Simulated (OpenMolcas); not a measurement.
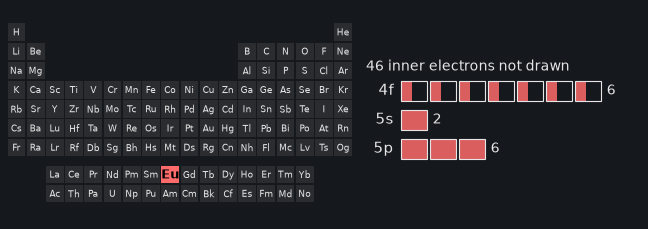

*Left, the place of europium in the periodic table; right, the outer shells of the leading configuration of the lowest level: a box for each of the 2l + 1 orbitals, shaded by the share of the shell that is filled, with the electron count at the right.*

Multiconfigurational calculation: Eu³⁺ (part 1 of 2)

- system: Eu³⁺, among 3 point charges of −1 e at 2.88 Å, trigonal planar (D3h), whose field is part of the energies.
- method: state-averaged CASSCF, active space 6 electrons in the shell 4f, basis ANO-RCC-VDZP, DKH2 scalar Hamiltonian, spin-orbit coupling by RASSI with atomic mean-field integrals (OpenMolcas)

**Input file**
```
&GATEWAY
Coord
1

Eu 0.0 0.0 0.0
Basis=ANO-RCC-VDZP
Group=NoSym
NoMove
AngMom=0.0 0.0 0.0
AMFI
XField
3 Angstrom 0
2.880000 0.000000 0.000000 -1.000000
-1.440000 2.494153 0.000000 -1.000000
-1.440000 -2.494153 0.000000 -1.000000
&SEWARD
&RASSCF
FileOrb=start.orb
Symmetry=1
Spin=7
nActEl=6 0 0
Inactive=27
Ras2=7
CIRoot=7 7 1
SDav=7
CIMx=300
Iter=120 100
PrWF=0.3
OrbListing=Nothing
MaxOrb=0
>>> COPY $Project.JobIph JOB001
&RASSCF
FileOrb=start.orb
Symmetry=1
Spin=5
nActEl=6 0 0
Inactive=27
Ras2=7
CIRoot=140 140 1
SDav=140
CIMx=300
Iter=120 100
PrWF=0.3
OrbListing=Nothing
MaxOrb=0
CIOnly
>>> COPY $Project.JobIph JOB002
&RASSCF
FileOrb=start.orb
Symmetry=1
Spin=3
nActEl=6 0 0
Inactive=27
Ras2=7
CIRoot=162 162 1
SDav=588
CIMx=300
Iter=120 100
PrWF=0.3
OrbListing=Nothing
MaxOrb=0
CIOnly
>>> COPY $Project.JobIph JOB003
&RASSI
NrOfJobIphs=2 7 77
1 2 3 4 5 6 7
1 2 3 4 5 6 7 8 9 10 11 12 13 14 15 16 17 18 19 20 21 22 23 24 25 26 27
28 29 30 31 32 33 34 35 36 37 38 39 40 41 42 43 44 45 46 47 48 49 50 51
52 53 54 55 56 57 58 59 60 61 62 63 64 65 66 67 68 69 70 71 72 73 74 75
76 77
IphNames
JOB001
JOB002
EJob
SpinOrbit
DIPRint=1.0
SOCoupling=1000.0
Subsets=2
Property=9
'ANGMOM' 1 'ANGMOM' 2 'ANGMOM' 3 'MLTPL  1' 1 'MLTPL  1' 2 'MLTPL  1' 3
'AMFI' 1 'AMFI' 2 'AMFI' 3
SOProperty=3
'ANGMOM' 1 'ANGMOM' 2 'ANGMOM' 3
```

The file start.orb holds starting orbitals from an earlier step. A driver script formed the levels outside the program, from RASSI's spin-orbit matrix and the active-space energies, averaged over the components of each term or state.

Hardware: 1 thread of Intel Xeon (Sapphire Rapids), 12 GiB of memory available, shared host.

Launched with:
```bash
OMP_NUM_THREADS=1 MOLCAS_MEM=2252 MOLCAS_PROJECT=a pymolcas a.inp > a.log  # once for each step of the input, in one work folder
```

**Output (extracts)**
```
--- SEWARD ---
Basis set label: EU.ANO-RCC...7S6P4D2F1G.

      Electronic valence basis set:
      ------------------
      Associated Effective Charge  63.000000 au
      Associated Actual Charge     63.000000 au
      Nuclear Model: Point charge

      Shell  nPrim  nBasis  Cartesian Spherical Contaminant
         s      25       7        X
         p      22       6        X
         d      15       4                 X
         f      11       2                 X
         g       4       1                 X
                  Relativistic Douglas-Kroll-Hess integrals:
                    - DKH order of Hamiltonian: 2
                    - DKH order of Properties : 0
                  Atomic mean-field integrals
--- RASSCF ---
Wave function specifications:
      -----------------------------

      Number of closed shell electrons          54
      Number of electrons in active shells       6
      Max number of holes in RAS1 space          0
      Max nr of electrons in RAS3 space          0
      Number of inactive orbitals               27
      Number of active orbitals                  7
      Number of secondary orbitals              34
      Spin quantum number                      3.0
      State symmetry                             1
Orbital specifications:
      -----------------------

      Symmetry species                           1
                                                 a
      Frozen orbitals                            0
      Inactive orbitals                         27
      Active orbitals                            7
      RAS1 orbitals                              0
      RAS2 orbitals                              7
      RAS3 orbitals                              0
      Secondary orbitals                        34
      Deleted orbitals                           0
      Number of basis functions                 68
      Number of CSFs                             7
      Number of root(s) required                 7
      Iter CI   SX   CI       RASSCF       Energy    max ROT     max BLB   max BLB  Level Ln srch  Step   QN
          iter iter root      energy       change     param      element    value   shift minimum  type update
 Nr of preliminary CI iterations:   1
      Total energies have been shifted. Add               -10000.00 au
        1   1    7    0  -835.02042438    0.00E+00  -9.39E-02   26  41 1 -2.98E-01*  0.00   0.00    SX    NO
        2   1    8    0  -835.12850630   -1.08E-01* -6.82E-02   23  52 1 -1.48E-01*  0.37   0.00    SX    NO
        3   1    8    0  -835.16304858   -3.45E-02* -4.20E-02   18  42 1  9.61E-02*  0.11   0.00    SX    NO
        4   1    8    0  -835.17123024   -8.18E-03*  3.07E-02   27  42 1  6.11E-02*  0.28   0.00    SX    NO
        5   1    7    0  -835.17650550   -5.28E-03*  1.18E-02   18  42 1  4.40E-02*  0.16   0.60    QN   YES
        6   1    6    0  -835.18083052   -4.33E-03* -3.90E-04   18  42 1  2.43E-03*  0.20   1.04    QN   YES
        7   1    5    0  -835.18083659   -6.06E-06* -6.82E-05   25  47 1  1.02E-04*  0.20   1.02    QN   YES
        8   1    4    0  -835.18083661   -1.99E-08*  2.89E-05   26  43 1 -4.11E-05   0.20   1.07    QN   YES
        9   1    4    0  -835.18083661   -3.04E-09  -4.93E-06   22  51 1 -1.25E-05   0.20   1.04    QN   YES
      Convergence after  9 iterations
       10   1    4    0  -835.18083661   -1.95E-10  -4.93E-06   21  50 1 -1.80E-06   0.20   1.04    QN   YES
      Natural orbitals and occupation numbers for root  1
      sym 1:   0.000000   1.000000   1.000000   1.000000   1.000000   1.000000   1.000000
      Natural orbitals and occupation numbers for root  2
      sym 1:  -0.000000   1.000000   1.000000   1.000000   1.000000   1.000000   1.000000
      Natural orbitals and occupation numbers for root  3
      sym 1:   1.000000   0.000000   1.000000   1.000000   1.000000   1.000000   1.000000
::    RASSCF root number  1 Total energy: -10835.18260416
::    RASSCF root number  2 Total energy: -10835.18250839
::    RASSCF root number  3 Total energy: -10835.18073504
::    RASSCF root number  4 Total energy: -10835.18073504
::    RASSCF root number  5 Total energy: -10835.17986030
::    RASSCF root number  6 Total energy: -10835.17986030
::    RASSCF root number  7 Total energy: -10835.17955303
--- RASSCF ---
Wave function specifications:
      -----------------------------

      Number of closed shell electrons          54
      Number of electrons in active shells       6
      Max number of holes in RAS1 space          0
      Max nr of electrons in RAS3 space          0
      Number of inactive orbitals               27
      Number of active orbitals                  7
      Number of secondary orbitals              34
      Spin quantum number                      2.0
      State symmetry                             1
Orbital specifications:
      -----------------------

      Symmetry species                           1
                                                 a
      Frozen orbitals                            0
      Inactive orbitals                         27
      Active orbitals                            7
      RAS1 orbitals                              0
      RAS2 orbitals                              7
      RAS3 orbitals                              0
      Secondary orbitals                        34
      Deleted orbitals                           0
      Number of basis functions                 68
      Number of CSFs                           140
      Number of root(s) required               140
      Iter CI   SX   CI       RASSCF       Energy    max ROT     max BLB   max BLB  Level Ln srch  Step   QN
          iter iter root      energy       change     param      element    value   shift minimum  type update
 Nr of preliminary CI iterations:   1
        1   1    0    0-10834.95757898    0.00E+00   0.00E+00   31  56 1 -1.74E-02*  0.00   0.00    SX    NO
      Natural orbitals and occupation numbers for root  1
      sym 1:   0.770630   0.775857   0.906994   0.924623   0.906558   0.892239   0.823100
      Natural orbitals and occupation numbers for root  2
      sym 1:   0.770633   0.892240   0.906641   0.924622   0.906911   0.823099   0.775854
      Natural orbitals and occupation numbers for root  3
      sym 1:   0.924481   0.878917   0.786385   0.771128   0.910771   0.910542   0.817776
::    RASSCF root number  1 Total energy: -10835.07057556
::    RASSCF root number  2 Total energy: -10835.07057556
::    RASSCF root number  3 Total energy: -10835.07013060
::    RASSCF root number  4 Total energy: -10835.07013060
::    RASSCF root number  5 Total energy: -10835.06993960
::    RASSCF root number  6 Total energy: -10835.05446475
::    RASSCF root number  7 Total energy: -10835.05446475
::    RASSCF root number  8 Total energy: -10835.05446409
::    RASSCF root number  9 Total energy: -10835.05445281
::    RASSCF root number 10 Total energy: -10835.05445281
::    RASSCF root number 11 Total energy: -10835.05443225
::    RASSCF root number 12 Total energy: -10835.05442640
::    RASSCF root number 13 Total energy: -10835.05442640
::    RASSCF root number 14 Total energy: -10835.05442521
::    RASSCF root number 15 Total energy: -10835.05441707
::    RASSCF root number 16 Total energy: -10835.05441707
::    RASSCF root number 17 Total energy: -10835.05439491
::    RASSCF root number 18 Total energy: -10835.05438826
::    RASSCF root number 19 Total energy: -10835.05426641
::    RASSCF root number 20 Total energy: -10835.05426641
::    RASSCF root number 21 Total energy: -10835.05401166
::    RASSCF root number 22 Total energy: -10835.05401166
::    RASSCF root number 23 Total energy: -10835.04936910
::    RASSCF root number 24 Total energy: -10835.04936910
::    RASSCF root number 25 Total energy: -10835.04874137
::    RASSCF root number 26 Total energy: -10835.04872602
::    RASSCF root number 27 Total energy: -10835.04831428
::    RASSCF root number 28 Total energy: -10835.04831428
::    RASSCF root number 29 Total energy: -10835.04809702
::    RASSCF root number 30 Total energy: -10835.04809702
--- RASSCF ---
Wave function specifications:
      -----------------------------

      Number of closed shell electrons          54
      Number of electrons in active shells       6
      Max number of holes in RAS1 space          0
      Max nr of electrons in RAS3 space          0
      Number of inactive orbitals               27
      Number of active orbitals                  7
      Number of secondary orbitals              34
      Spin quantum number                      1.0
      State symmetry                             1
Orbital specifications:
      -----------------------

      Symmetry species                           1
                                                 a
      Frozen orbitals                            0
      Inactive orbitals                         27
      Active orbitals                            7
      RAS1 orbitals                              0
      RAS2 orbitals                              7
      RAS3 orbitals                              0
      Secondary orbitals                        34
      Deleted orbitals                           0
      Number of basis functions                 68
      Number of CSFs                           588
      Number of root(s) required               162
      Iter CI   SX   CI       RASSCF       Energy    max ROT     max BLB   max BLB  Level Ln srch  Step   QN
          iter iter root      energy       change     param      element    value   shift minimum  type update
 Nr of preliminary CI iterations:   1
        1   1    0    0-10834.95004225    0.00E+00   0.00E+00   31  56 1 -1.89E-02*  0.00   0.00    SX    NO
      Natural orbitals and occupation numbers for root  1
      sym 1:   0.848816   0.857273   0.859390   0.862252   0.859390   0.857273   0.855607
      Natural orbitals and occupation numbers for root  2
      sym 1:   0.838209   0.858127   0.867146   0.870709   0.859817   0.846631   0.859360
      Natural orbitals and occupation numbers for root  3
      sym 1:   0.838073   0.859798   0.859124   0.870712   0.867232   0.858144   0.846917
::    RASSCF root number  1 Total energy: -10834.97690465
::    RASSCF root number  2 Total energy: -10834.97689265
::    RASSCF root number  3 Total energy: -10834.97689265
::    RASSCF root number  4 Total energy: -10834.97208946
::    RASSCF root number  5 Total energy: -10834.97207635
::    RASSCF root number  6 Total energy: -10834.97207635
::    RASSCF root number  7 Total energy: -10834.97203717
::    RASSCF root number  8 Total energy: -10834.97203717
::    RASSCF root number  9 Total energy: -10834.97198903
::    RASSCF root number 10 Total energy: -10834.97193787
::    RASSCF root number 11 Total energy: -10834.97185835
::    RASSCF root number 12 Total energy: -10834.97185835
::    RASSCF root number 13 Total energy: -10834.97172477
::    RASSCF root number 14 Total energy: -10834.97172477
::    RASSCF root number 15 Total energy: -10834.97155421
::    RASSCF root number 16 Total energy: -10834.97155297
::    RASSCF root number 17 Total energy: -10834.97134505
::    RASSCF root number 18 Total energy: -10834.97134505
::    RASSCF root number 19 Total energy: -10834.97110170
::    RASSCF root number 20 Total energy: -10834.97110170
::    RASSCF root number 21 Total energy: -10834.97083052
::    RASSCF root number 22 Total energy: -10834.97083052
::    RASSCF root number 23 Total energy: -10834.97054453
::    RASSCF root number 24 Total energy: -10834.97054453
::    RASSCF root number 25 Total energy: -10834.97026424
::    RASSCF root number 26 Total energy: -10834.97026424
::    RASSCF root number 27 Total energy: -10834.96715561
::    RASSCF root number 28 Total energy: -10834.96715142
::    RASSCF root number 29 Total energy: -10834.96715142
::    RASSCF root number 30 Total energy: -10834.96713868
```

(Continued in part 2.) Outcome of the run: converged.

Timing: the OpenMolcas run behind this took 55 s (wall time) on one thread of Intel Xeon Platinum 8488C (Sapphire Rapids). The machine was shared with other jobs.
